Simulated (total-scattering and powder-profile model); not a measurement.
# Ripples and resolution in the pair distribution function of CoCl₂

CoCl₂ (space group C2/m, No. 12); a = 5.846 Å, b = 3.565 Å, c = 5.852 Å and β = 90.3° (computed by DFT). G(r) was computed from the structure for neutrons, with the data cut at Q = 12, 16 and 40 Å⁻¹.

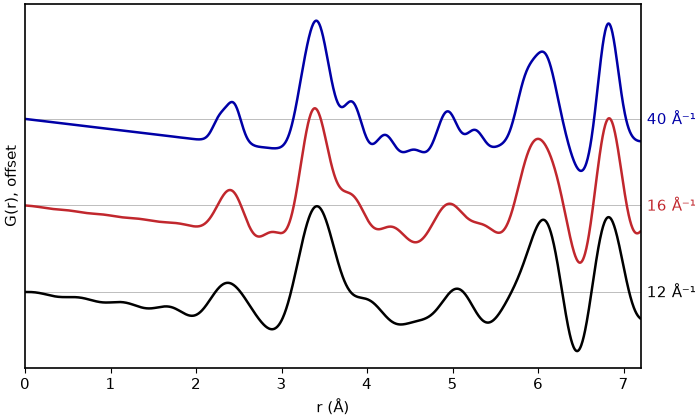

Two distances can be told apart only if they differ by about π/Q_max, which is 0.26 Å at 12 Å⁻¹ and 0.08 Å at 40 Å⁻¹. Thermal motion sets another limit: the pairs at the first distance alone give a peak about 0.19 Å wide, however far the data go. The cut also leaves ripples around every peak, with a period of about 2π/Q_max, 0.52 Å in the lowest curve. They are no distances, though they look like small peaks. Whether CoCl₂ takes this structure at room conditions isn't tested here.
